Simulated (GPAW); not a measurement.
# CsF (SMILES [F][Cs]), step by step

Wanted: a structure relaxation (vdW-DF/dzp), then the harmonic vibrations (vdW-DF/dzp) of CsF. Input form: an ASE script.

The calculation is run with GPAW 26.7.0.

2 further runs of the same task are left out: 1 that didn't finish, 1 set aside as unsound or not needed.

**Experimental background.**

From Huber and Herzberg, Constants of Diatomic Molecules, for the gas: bond length 2.34535 Å.

The runs below are set against these values where they give the same quantity.

## Step 1: The structure to begin with

CsF: 2 atoms, total charge 0, spin state singlet. SMILES: `[F][Cs]`. The bond length is the measured one. The run starts from this shape.

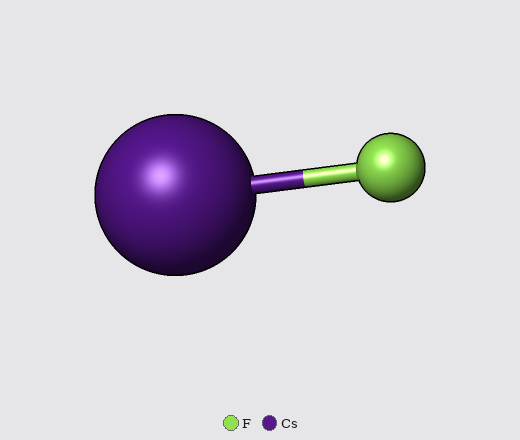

The structure, seen from a chosen angle (fluorine green, caesium purple).

## Step 2: A geometry optimisation at vdW-DF/dzp (scalar-relativistic datasets) (run 1)

calc.py

```python
import numpy as np
from ase import Atoms
from ase.io import write
from ase.optimize import BFGSLineSearch
from ase.units import Bohr
from gpaw import GPAW
from gpaw.utilities.adjust_cell import adjust_cell

positions_bohr = np.array(
              [[  0.000000,   0.000000,   0.000000],
               [  0.000000,   0.000000,   4.432071]])
mol = Atoms(['F', 'Cs'], positions=positions_bohr * Bohr)
adjust_cell(mol, 6.0, h=0.2)

dft = GPAW(mode='lcao',
           basis='dzp',
           h=0.2,
           xc={'name': 'vdW-DF', 'backend': 'libvdwxc'},
           maxiter=100,
           txt='-')
mol.calc = dft

opt = BFGSLineSearch(mol, trajectory='CsF.traj')
converged = opt.run(fmax=0.01, steps=100)
print('Converged:', converged)
print(f'Final energy: {mol.get_potential_energy():.5f} eV')
print(f'r(Cs1-F0)               {mol.get_distance(1, 0):.4f} Ang')
write('relaxed.xyz', mol)
```

The run is started by

```console
$ python calc.py > calc.log
```

Log:

```text
[...]
Number of symmetries: 8
[...]
  Number of IBZ points: 1
[...]
basis functions: 42
Spin-components: 1 (collinear spins)
Bands:           9
[...]
  Valence electrons: 16.0
[...]
  Grid points: [60 60 72]
  Charge: 0.0  # |e|
[...]
    cutoffs:
[...]
occupation numbers:
  # Zero width
[...]
xc functional:
  name: vdW-DF with libvdwxc
[...]
|iter     |     time |      energy | eigst |  dens |
[...]
|iter:   1| 00:00:08 |  -77.142784 |      c|       |
[...]
Converged in 10 steps
[...]
dipole moment: (-0.000000, -0.000000, 1.415707)  # |e|*Ang
Fermi level: -3.247
[...]
Converged in 7 steps
[...]
Converged in 2 steps
[...]
Converged in 2 steps
[...]
Converged in 6 steps
[...]
|iter:   4| 00:03:36 |  -73.929840c|      c| -4.07c|
Converged in 4 steps
[...]
Energy contributions relative to reference atoms: (reference = -214522.896779)
Energy contributions:
  Kinetic:          11.080288
  Coulomb:          -7.994041
  Zero:              0.477249
  External:          0.000000
  Xc:              -77.493337
  Entropy:           0.000000
  Spinorbit:         0.000000
  ----------------------------
  Free energy:     -73.929840
  Extrapolated:    -73.929840
dipole moment: (0.000000, 0.000000, 1.493258)  # |e|*Ang
Fermi level: -3.215
Eigenvalues  # (at kpt = [0.000, 0.000, 0.000])
| band index |      eig [eV] | occ [0-2] |
|------------|---------------|-----------|
|          0 |       -25.824 |     2.000 |
|          1 |       -23.278 |     2.000 |
|          2 |       -12.784 |     2.000 |
|          3 |       -12.784 |     2.000 |
|          4 |       -12.327 |     2.000 |
|          5 |        -4.869 |     2.000 |
|          6 |        -4.869 |     2.000 |
|          7 |        -4.730 |     2.000 |
|          8 |        -1.699 |     0.000 |
Gap: 3.031 eV
Transition (v -> c):
[...]
Forces  # eV/Ang
|        x |       y |        z |
|----------|---------|----------|
|  0.00000 | 0.00000 |  0.00202 |  # F    0
| -0.00000 | 0.00000 | -0.00852 |  # Cs   1
Force computation time: 0.228  # s
BFGSLineSearch:    6[ 18] hh:mm:ss      -73.929840       0.0085
Converged: True
Final energy: -73.92984 eV
r(Cs1-F0)               2.4056 Ang
```

It took 3.6 min on 1 thread of Arm Neoverse V2, shared host; peak memory 1.4 GiB.

Step by step:

```csv
step,energy from the first frame kept (eV),largest force (eV/Å)
0,0.0000,0.4811
1,-0.0098,0.1826
2,-0.0120,0.0164
3,-0.0149,0.1104
4,-0.0171,0.0706
5,-0.0172,0.0719
6,-0.0175,0.0085
```

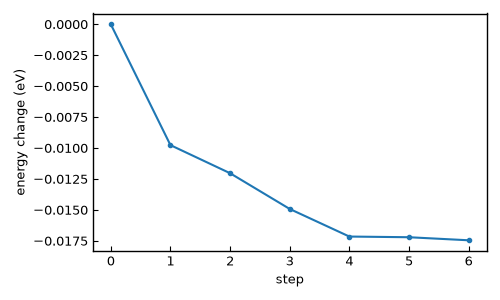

Energy along the run.

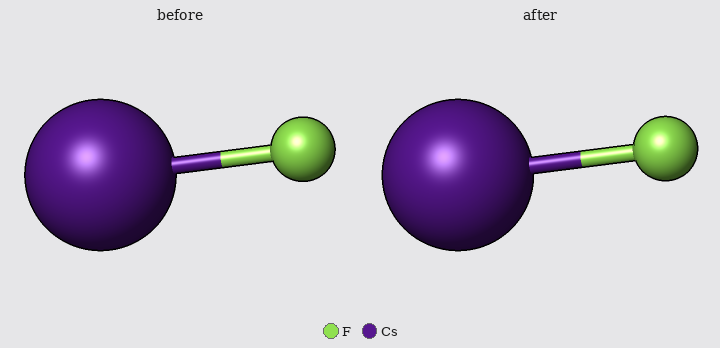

Before and after, at one scale.

After the run. Bond lengths: F1–Cs2 2.406 Å.

## Step 3: Vibrational wavenumbers at vdW-DF/dzp (scalar-relativistic datasets, shape linear) (run 2)

relaxed.xyz

```xyz
2
Lattice="12.0 0.0 0.0 0.0 12.0 0.0 0.0 0.0 14.4" Properties=species:S:1:pos:R:3:magmoms:R:1:forces:R:3 free_energy=-73.9298404744475 energy=-73.9298404744475 dipole="3.008024183167442e-14 6.016048366334884e-14 1.4932583598323097" magmom=0.0 pbc="F F F"
F        6.00000000       6.00000000       6.12002154       0.00000000       0.00000000       0.00000000       0.00202067
Cs       6.00000000       6.00000000       8.52563250       0.00000000      -0.00000000       0.00000000      -0.00852357
```

mol_vib.py

```python
from ase.io import read
from ase.thermochemistry import IdealGasThermo
from ase.vibrations import Infrared
from gpaw import GPAW

# Atomic positions
atoms = read("relaxed.xyz")

# Ground state
gpaw_calc = GPAW(mode="lcao",
                 basis="dzp",
                 h=0.2,
                 xc={"name": "vdW-DF", "backend": "libvdwxc"},
                 convergence={"density": 1e-05},
                 maxiter=100,
                 symmetry="off",
                 txt="mol.txt")
atoms.calc = gpaw_calc

energy = atoms.get_potential_energy()
vib = Infrared(atoms, delta=0.01)
vib.run()
vib.summary()
freqs = vib.get_frequencies()
zpe = vib.get_zero_point_energy()
intensities = vib.intensities

thermo = IdealGasThermo(vib_energies=vib.get_energies(), potentialenergy=energy, atoms=atoms, geometry="linear",
                        symmetrynumber=1, spin=0.0, ignore_imag_modes=True)
H = thermo.get_enthalpy(1000.0, verbose=False)
S = thermo.get_entropy(1000.0, 100000.0, verbose=False)
G = thermo.get_gibbs_energy(temperature=1000.0, pressure=100000.0)
```

The run is started by

```console
$ python mol_vib.py
```

Log:

```text
-------------------------------------
 Mode    Frequency        Intensity
  #    meV     cm^-1   (D/Å)^2 amu^-1
-------------------------------------
  0   12.8i    103.0i     0.4638
  1   12.7i    102.4i     0.4618
  2    5.6i     45.0i     0.0700
  3    5.6i     44.8i     0.0719
  4   11.5      92.8      0.0000
  5   44.7     360.6      2.2254
-------------------------------------
Zero-point energy: 0.028 eV
Static dipole moment: 7.173 D
Maximum force on atom in `equilibrium`: 0.0038 eV/Å

Enthalpy components at T = 1000.00 K:
===============================
Enthalpy components at T = 1000.00 K:
===============================
E_pot                -73.930 eV
E_ZPE                  0.022 eV
Cv_trans (0->T)        0.129 eV
Cv_rot (0->T)          0.086 eV
Cv_vib (0->T)          0.066 eV
-------------------------------
U                    -73.626 eV
===============================
(C_v -> C_p)           0.086 eV
-------------------------------
H                    -73.540 eV
===============================

Entropy components at T = 1000.00 K and P = 100000.0 Pa:
=================================================
{"":15s}{"S":13s}     {"T*S:13s}
S_trans (1 bar)    0.0020382 eV/K        2.038 eV
S_rot              0.0008002 eV/K        0.800 eV
S_elec             0.0000000 eV/K        0.000 eV
S_vib              0.0001437 eV/K        0.144 eV
S (1 bar -> P)    -0.0000000 eV/K       -0.000 eV
-------------------------------------------------
S                  0.0029821 eV/K        2.982 eV
=================================================

Free energy components at T = 1000.00 K and P = 100000.0 Pa:
=======================
    H        -73.540 eV
 -T*S         -2.982 eV
-----------------------
    G        -76.522 eV
=======================
```

mol.txt:

```text
__  _  _
 | _ |_)|_||  |
 |__||  | ||/\| - 26.7.0

units:  Angstrom and eV
cores:  1
OpenMP: False

Versions:
  Python: 3.12.14
  ASE:    3.29.0
  Numpy:  2.5.5
  Scipy:  1.18.1
  Libxc:  7.0.0

        _gpaw.cpython-312-aarch64-linux-gnu.so

[... 3 lines left out ...]
  convergence={'density': 1e-05},
[... 163 lines left out ...]
Reference energy: -214522.896779  # eV
[... 104 lines left out ...]
convergence criteria:
[... 16 lines left out ...]
Converged in 7 steps
[... 15 lines left out ...]
dipole moment: (-0.000000, 0.000002, 1.480565)  # |e|*Ang
[... 68 lines left out ...]
- Maximum [total energy] change in last 3 cyles: 0.0005 eV / valence electron
[... 28 lines left out ...]
  Free energy:     -73.929206
[... 2 lines left out ...]
dipole moment: (-0.000000, 0.000000, 1.505935)  # |e|*Ang

Fermi level: -3.210
Eigenvalues  # (at kpt = [0.000, 0.000, 0.000])
| band index |      eig [eV] | occ [0-2] |
|------------|---------------|-----------|
|          0 |       -25.835 |     2.000 |
|          1 |       -23.249 |     2.000 |
|          2 |       -12.799 |     2.000 |
[... 5 lines of this table left out ...]
|          8 |        -1.706 |     0.000 |

Gap: 3.007 eV
Transition (v -> c):
  (s=0, k=0, n=7, [0.00, 0.00, 0.00]) -> (s=0, k=0, n=8, [0.00, 0.00, 0.00])
No difference between direct/indirect transitions
vacuum-level: 0.000  # V

Forces  # eV/Ang
|        x |       y |        z |
|----------|---------|----------|
| -0.00000 | 0.00000 |  0.07350 |  # F    0
|  0.00000 | 0.00000 | -0.11841 |  # Cs   1

Force computation time: 0.227  # s

timing:  # [seconds]
  Total:  205.100  # ━━━━━━━━━━━━━━━━━━━━━━━━━━━━━━━━━━━━━━━━━━━━━━━━━━━━━━━━
  Init:     6.768  # ━━
  SCF:    168.181  # ━━━━━━━━━━━━━━━━━━━━━━━━━━━━━━━━━━━━━━━━━━━━━━
  Forces:   2.959  # ━
  Move:    27.093  # ━━━━━━━╸
```

Run time: 3.4 min. Hardware: 1 thread of Arm Neoverse V2, shared host; peak memory 1.4 GiB.

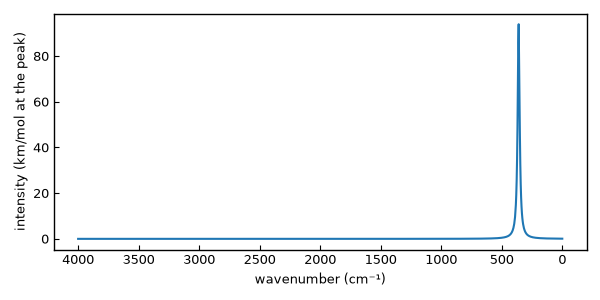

Harmonic infrared spectrum, unscaled, lines broadened by 10 cm⁻¹.

## Step 4: Outcome

| quantity | value |
| --- | --- |
| run 1, vdW-DF/dzp: energy as printed (from the program's reference atoms) | -73.9298 eV |
| run 1, vdW-DF/dzp: dipole moment | 7.17 D |
| run 1, vdW-DF/dzp: HOMO energy | -4.73 eV |
| run 1, vdW-DF/dzp: LUMO energy | -1.70 eV |
| run 1, vdW-DF/dzp: HOMO–LUMO gap | 3.03 eV |
| run 1, vdW-DF/dzp: bond length | 2.406 Å |
| run 2, vdW-DF/dzp: harmonic wavenumber | 361 cm⁻¹ |
| run 2, vdW-DF/dzp: zero-point energy | 2.2 kJ/mol |
| run 2, vdW-DF/dzp: ideal-gas entropy at 1000 K and 100000 Pa (symmetry number 1 as used) | 68.8 cal/(mol K) |

What this shows: The optimisation (run 1, vdW-DF/dzp) took 6 steps and changed the energy by -0.017 eV. At vdW-DF/dzp: The measured bond length is 2.345 Å (Huber and Herzberg, Constants of Diatomic Molecules); the computed value is 0.060 Å (2.6 %) too high. The one mode (run 2, vdW-DF/dzp) is real, so the shape is a minimum at this level.
